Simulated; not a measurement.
**AsH₂+ (singlet): correlated methods under varied settings at distance As1–H3 = 4.041 Å**

What do other methods and options give for AsH₂+ (singlet) at this geometry, and how long do they take?

The runs use an electronic-structure code, Gaussian basis; the settings change from run to run.

22 further runs of the same task are left out: 15 that didn't finish, 7 set aside as unsound or not needed. Runs told in other sessions of the task aren't counted.

### 1 The system

The geometry derives from a PBE0/def2-TZVP stationary point (not a proven minimum). One bond is set to the value named and the two fragments are kept rigid. No spin-orbit coupling is included. The filled d shell of As may be among the frozen orbitals whatever the setting's name suggests.

3 atoms, charge 1, spin multiplicity 1.

Atoms are counted from 1 here; the program's logs count them from 0.

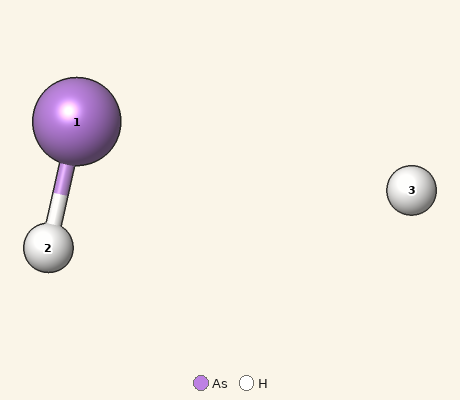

The structure; arsenic purple, hydrogen white; atoms are numbered from 1 in the order of the file.

Geometry (Å):

```xyz
3

As    0.0000   -0.0512   -0.0235
H     0.0000    1.0215   -1.1144
H     0.0000    2.7821    2.8579
```

### 2 BCCD(T)/cc-pVDZ

Contents of in.yaml:

```yaml
crystal:
  periodic: [false, false, false]
  atoms:
    - {symbol: As, position_ang: [0.000000, -0.051171, -0.023456]}
    - {symbol: H, position_ang: [0.000000, 1.021528, -1.114355]}
    - {symbol: H, position_ang: [0.000000, 2.782103, 2.857904]}
basis:
  gaussian: {orbitals: cc-pVDZ}
total_charge: 1
magnetization: {spin_polarized: true, initial_magnetization: 0}
hamiltonian: {xc: {name: B3LYP}}
correlation: {method: bccd_t, electrons: outside_noble_gas}
accuracy: high
scf: {omitted_lower_state_checks: [cluster_reference]}
```

On the command line:

```sh
$ dft run in.yaml --threads 1 --pin off --events-out ev --progress --plain --max-ram 2393MiB
```

Output:

```text
Functional definition: B3LYP
  name "B3LYP"
  cite "Stephens, Devlin, Chabalowski & Frisch, J. Phys. Chem. 98, 11623 (1994) doi:10.1021/j100096a001"
  cite "Becke, Phys. Rev. A 38, 3098 (1988) doi:10.1103/PhysRevA.38.3098"
  cite "Lee, Yang & Parr, Phys. Rev. B 37, 785 (1988) doi:10.1103/PhysRevB.37.785"
  cite "Vosko, Wilk & Nusair, Can. J. Phys. 58, 1200 (1980) doi:10.1139/p80-159"
  parameter a0 = 0.2
  parameter ax = 0.72
  parameter ac = 0.81
  exchange = (1 - a0 - ax)*slater_x + ax*b88_x + a0*exact_x
  correlation = (1 - ac)*vwn_rpa_c + ac*lyp_c
these checks for a lower state are left out or cut short: cluster_reference
658 factors; integrals over basis functions are off by at most 4.7e-9 eV
mean field evaluation 1: about -60854.1317 eV, gradient 1.3e1 eV
mean field evaluation 2: about -60854.1454 eV, gradient 1.3e1 eV
mean field evaluation 4: about -60855.2119 eV, gradient 1.7e1 eV
mean field evaluation 8: about -60851.7423 eV, gradient 2.0e1 eV
mean field evaluation 16: about -60859.9345 eV, gradient 2.3e0 eV
mean field evaluation 32: about -60860.5714 eV, gradient 1.6e-2 eV
mean field evaluation 64: about -60860.4271 eV, gradient 2.1e0 eV
mean field evaluation 96: about -60860.5055 eV, gradient 1.7e-4 eV
mean field evaluation 128: about -60860.4430 eV, gradient 3.2e0 eV
mean field evaluation 160: about -60857.4529 eV, gradient 5.6e0 eV
mean field evaluation 192: about -60860.5408 eV, gradient 8.6e-2 eV
mean field -60860.57154882 eV, -2236.5847516419 hartree, gradient 8.9e-9 eV, S^2 1.002497; 8 other end points of the search recorded, 0 dependent functions left out
14 core orbitals not correlated: weight in the atoms' cores, before any rotation towards them, 1.000 or more for the frozen orbitals, at most 0.000 for the correlated occupied ones
reference -60813.82902439 eV, -2234.8669955524 hartree; 3, 3 occupied and 20, 20 virtual orbitals, 658 factors
second order -1.90322284 eV of doubles, -0.40648729 eV of singles
cycle   1  -2.77470520 eV  change   -4.7e-1 eV  update   6.7e-2
cycle   2  -2.96894096 eV  change   -1.9e-1 eV  update   3.7e-2
cycle   3  -2.96867557 eV  change    2.7e-4 eV  update   1.2e-2
cycle   4  -2.96552002 eV  change    3.2e-3 eV  update   4.1e-3
cycle   5  -2.96307994 eV  change    2.4e-3 eV  update   1.3e-3
cycle   6  -2.96298899 eV  change    9.1e-5 eV  update   5.1e-4
cycle   7  -2.96304446 eV  change   -5.5e-5 eV  update   2.9e-4
cycle   8  -2.96315776 eV  change   -1.1e-4 eV  update   1.8e-4
cycle   9  -2.96316981 eV  change   -1.2e-5 eV  update   1.2e-4
cycle  10  -2.96315260 eV  change    1.7e-5 eV  update   6.4e-5
cycle  11  -2.96314689 eV  change    5.7e-6 eV  update   2.3e-5
cycle  12  -2.96313948 eV  change    7.4e-6 eV  update   1.4e-5
cycle  13  -2.96313701 eV  change    2.5e-6 eV  update   1.2e-5
cycle  14  -2.96313704 eV  change   -3.3e-8 eV  update   1.1e-5
cycle  15  -2.96314227 eV  change   -5.2e-6 eV  update   8.9e-6
cycle  16  -2.96314376 eV  change   -1.5e-6 eV  update   7.2e-6
cycle  17  -2.96314034 eV  change    3.4e-6 eV  update   5.7e-6
cycle  18  -2.96313903 eV  change    1.3e-6 eV  update   3.2e-6
cycle  19  -2.96314006 eV  change   -1.0e-6 eV  update   1.8e-6
cycle  20  -2.96314088 eV  change   -8.2e-7 eV  update   1.1e-6
cycle  21  -2.96314075 eV  change    1.3e-7 eV  update   7.0e-7
cycle  22  -2.96314060 eV  change    1.5e-7 eV  update   4.5e-7
cycle  23  -2.96314050 eV  change    1.0e-7 eV  update   2.5e-7
cycle  24  -2.96314062 eV  change   -1.3e-7 eV  update   1.3e-7
cycle  25  -2.96314070 eV  change   -7.7e-8 eV  update   7.4e-8
cycle  26  -2.96314071 eV  change   -3.9e-9 eV  update   5.9e-8
cycle  27  -2.96314063 eV  change    7.7e-8 eV  update   4.4e-8
cycle  28  -2.96314067 eV  change   -4.5e-8 eV  update   3.3e-8
cycle  29  -2.96314068 eV  change   -1.2e-8 eV  update   2.4e-8
cycle  30  -2.96314066 eV  change    2.7e-8 eV  update   6.0e-8
cycle  31  -2.96314067 eV  change   -7.9e-9 eV  update   2.5e-8
cycle  32  -2.96314066 eV  change    2.8e-9 eV  update   9.9e-9
cycle  33  -2.96314066 eV  change    3.1e-9 eV  update   4.0e-9
cycle  34  -2.96314066 eV  change  -2.5e-10 eV  update   2.0e-9
cycle  35  -2.96314066 eV  change   -1.1e-9 eV  update   1.5e-9
cycle  36  -2.96314066 eV  change  -5.7e-10 eV  update   1.1e-9
cycle  37  -2.96314066 eV  change   1.3e-10 eV  update  9.7e-10
cycle  38  -2.96314066 eV  change  -7.6e-12 eV  update  9.0e-10
cycle  39  -2.96314066 eV  change   1.5e-10 eV  update  8.0e-10
cycle  40  -2.96314066 eV  change   1.4e-10 eV  update  6.2e-10
perturbative correction -0.03962398 eV, -0.0014561544 hartree
Total energy: -60816.83178903 eV, -2234.9773451176 hartree
Checks for a lower state left out: cluster_reference
```

Run time: 29 s. Hardware: 1 thread of Arm Neoverse V1, shared host.

From the report: ⟨S²⟩ of the determinant 1.002 (pure singlet: 0.00); correlation -3.0028 eV; largest double amplitude 0.08. The determinant of BCCD(T) (⟨S²⟩ 1.00) is far from a pure spin state, so its energy mixes those of several spin states; that is harmless only where they are near-degenerate.

### 3 CCSD(T) on UHF/aug-cc-pVDZ

Contents of in.yaml:

```yaml
crystal:
  periodic: [false, false, false]
  atoms:
    - {symbol: As, position_ang: [0.000000, -0.051171, -0.023456]}
    - {symbol: H, position_ang: [0.000000, 1.021528, -1.114355]}
    - {symbol: H, position_ang: [0.000000, 2.782103, 2.857904]}
basis:
  gaussian: {orbitals: aug-cc-pVDZ}
total_charge: 1
magnetization: {spin_polarized: true, initial_magnetization: 0}
hamiltonian: {pseudopotentials: {relativity: scalar}}
correlation: {method: ccsd_t, electrons: outside_noble_gas}
output: {forces: true}
```

Launched as before.

Output:

```text
Functional definition: HF
  name "HF"
  cite "Fock, Z. Phys. 61, 126 (1930) doi:10.1007/BF01340294"
  parent pbe
  exchange = exact_x
  correlation = 0
593 factors; integrals over basis functions are off by at most 1.0e-3 eV
mean field evaluation 1: about -61336.6397 eV, gradient 8.5e0 eV
mean field evaluation 2: about -61336.6397 eV, gradient 8.5e0 eV
mean field evaluation 4: about -61338.7891 eV, gradient 2.2e0 eV
mean field evaluation 8: about -61338.8544 eV, gradient 4.3e-2 eV
mean field evaluation 16: about -61338.8544 eV, gradient 5.2e-5 eV
mean field evaluation 32: about -61342.6517 eV, gradient 2.7e-6 eV
mean field evaluation 64: about -61342.6578 eV, gradient 3.7e-1 eV
mean field evaluation 96: about -61342.6583 eV, gradient 3.0e-1 eV
mean field evaluation 128: about -61342.6596 eV, gradient 1.2e-2 eV
mean field evaluation 160: about -61342.6081 eV, gradient 1.9e0 eV
mean field evaluation 192: about -61342.6517 eV, gradient 3.0e-2 eV
mean field evaluation 224: about -61339.9758 eV, gradient 4.8e0 eV
mean field evaluation 256: about -61340.3120 eV, gradient 1.9e-2 eV
mean field evaluation 288: about -61340.1065 eV, gradient 3.5e0 eV
mean field evaluation 320: about -61340.4752 eV, gradient 4.7e-3 eV
mean field evaluation 352: about -61338.0306 eV, gradient 1.2e0 eV
mean field evaluation 384: about -61335.4220 eV, gradient 3.1e0 eV
mean field evaluation 416: about -61342.5833 eV, gradient 2.3e0 eV
mean field evaluation 448: about -61342.6597 eV, gradient 4.0e-3 eV
mean field evaluation 480: about -61340.3010 eV, gradient 9.7e-2 eV
mean field evaluation 512: about -61342.6517 eV, gradient 2.7e-6 eV
mean field -61342.65966003 eV, -2254.3011629580 hartree, gradient 2.0e-6 eV, S^2 1.010836; 17 other end points of the search recorded, 0 dependent functions left out
determinant -61342.65966003 eV, -2254.3011629580 hartree, with singles and doubles -61345.06994739 eV, -2254.3897393847 hartree
determinant -61342.65170402 eV, -2254.3008705801 hartree, with singles and doubles -61345.06309641 eV, -2254.3894876160 hartree
determinant -61340.47523510 eV, -2254.2208868227 hartree, with singles and doubles -61342.50268003 eV, -2254.2953940494 hartree
determinant -61340.31197454 eV, -2254.2148871077 hartree, with singles and doubles -61342.53307511 eV, -2254.2965110479 hartree
determinant -61340.30102205 eV, -2254.2144846108 hartree, with singles and doubles -61342.52630127 eV, -2254.2962621141 hartree
determinant -61342.65966003 eV, -2254.3011629580 hartree, with singles and doubles -61345.06734627 eV, -2254.3896437952 hartree
determinant -61342.65170402 eV, -2254.3008705801 hartree, with singles and doubles -61345.06161910 eV, -2254.3894333256 hartree
determinant -61338.85443058 eV, -2254.1613233549 hartree, with singles and doubles -61344.00815908 eV, -2254.3507193842 hartree
14 core orbitals not correlated: weight in the atoms' cores, before any rotation towards them, 1.000 or more for the frozen orbitals, at most 0.000 for the correlated occupied ones
reference -61342.65966003 eV, -2254.3011629580 hartree; 3, 3 occupied and 37, 37 virtual orbitals, 593 factors
second order -1.79542771 eV of doubles, -0.00000000 eV of singles
cycle   1  -2.40768620 eV  change    4.1e-8 eV  update   2.3e-6
cycle   2  -2.40768633 eV  change   -1.3e-7 eV  update   1.8e-6
cycle   3  -2.40768639 eV  change   -6.5e-8 eV  update   1.2e-6
cycle   4  -2.40768629 eV  change    1.1e-7 eV  update   9.0e-7
cycle   5  -2.40768628 eV  change    9.2e-9 eV  update   7.4e-7
cycle   6  -2.40768629 eV  change   -9.7e-9 eV  update   6.5e-7
cycle   7  -2.40768635 eV  change   -5.9e-8 eV  update   5.2e-7
cycle   8  -2.40768640 eV  change   -5.6e-8 eV  update   4.2e-7
cycle   9  -2.40768639 eV  change    1.1e-8 eV  update   3.4e-7
cycle  10  -2.40768633 eV  change    6.0e-8 eV  update   2.5e-7
cycle  11  -2.40768626 eV  change    6.9e-8 eV  update   1.5e-7
cycle  12  -2.40768632 eV  change   -5.4e-8 eV  update   7.0e-8
cycle  13  -2.40768633 eV  change   -1.0e-8 eV  update   3.7e-8
cycle  14  -2.40768634 eV  change   -1.4e-8 eV  update   2.3e-8
cycle  15  -2.40768634 eV  change    6.2e-9 eV  update   1.7e-8
cycle  16  -2.40768633 eV  change    3.2e-9 eV  update   1.3e-8
cycle  17  -2.40768633 eV  change   4.0e-10 eV  update   9.7e-9
cycle  18  -2.40768633 eV  change   2.2e-10 eV  update   9.5e-9
cycle  19  -2.40768633 eV  change   -1.9e-9 eV  update   7.0e-9
cycle  20  -2.40768633 eV  change   4.0e-10 eV  update   6.5e-9
cycle   1  -2.40768617 eV  update   7.5e-8
cycle   2  -2.40768612 eV  change    5.0e-8 eV  update   3.4e-8
cycle   3  -2.40768612 eV  change   4.4e-10 eV  update   1.2e-8
cycle   4  -2.40768612 eV  change   -3.8e-9 eV  update   3.4e-9
perturbative correction -0.04303822 eV, -0.0015816255 hartree
the calculation of the forces begins
Total energy: -61345.11038438 eV, -2254.3912254166 hartree
Relativity: scalar
Atom 0 at     0.000000    -0.051171    -0.023456 Å, force    -0.000000    -0.057621     0.116318 eV/Å
Atom 1 at     0.000000     1.021528    -1.114355 Å, force     0.000000     0.087519    -0.084029 eV/Å
Atom 2 at     0.000000     2.782103     2.857904 Å, force     0.000000    -0.029898    -0.032289 eV/Å
Dipole moment:    -0.000000     0.052118    -0.132133 e Å
```

Run time: 14 s. Hardware: 1 thread of Arm Neoverse V1, shared host.

From the report: ⟨S²⟩ of the determinant 1.011 (pure singlet: 0.00); correlation -2.4507 eV; T1 0.012; largest double amplitude 0.07. The determinant of CCSD(T) (⟨S²⟩ 1.01) is far from a pure spin state, so its energy mixes those of several spin states; high orders of coupled cluster remove much of that, low ones don't.

(Part 1 of 2 ends here.)
